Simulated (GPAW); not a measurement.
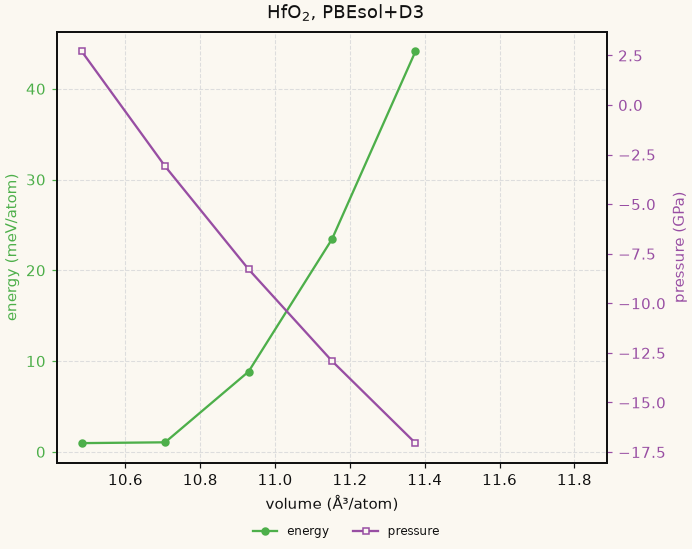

The figure shows the energy and pressure against volume for HfO₂, space group Fm-3m (No. 225).

Starting cell:
```
Hf O
1.0
     0.00000    2.55750    2.55750
     2.55750    0.00000    2.55750
     2.55750    2.55750    0.00000
Hf O
1 2
Direct
  0.00000 0.00000 0.00000
  0.75000 0.75000 0.75000
  0.25000 0.25000 0.25000
```

How it was computed, with GPAW 26.7.0: PAW DFT in plane waves, on a grid or in atomic orbitals, no spin polarisation; energies at scaled volumes of the given cell, shape and fractions fixed, counted from the fit's minimum, third-order Birch-Murnaghan fit. Level: PBEsol with D3.

```csv
setting,value
k mesh,7×7×7
occupations,Fermi–Dirac
smearing width,0.05 eV
potentials,PAW data sets made by gpaw setup for the functional
wave cutoff,800 eV
program settings,basis pw
```

The points at volume 11.60 Å³/atom and 11.82 Å³/atom are left out of the plot. What values does the calculation give there?

```json
{"volume (Å³/atom)": "11.60", "energy (meV/atom)": "70", "pressure (GPa)": "-20.74"}
{"volume (Å³/atom)": "11.82", "energy (meV/atom)": "101", "pressure (GPa)": "-24.04"}
```

Run time: the PBEsol+D3 equation of state behind this (3 atoms in its input) took 99 s (wall time) on one thread of Intel Xeon Platinum 8488C (Sapphire Rapids). The host was shared with other jobs.
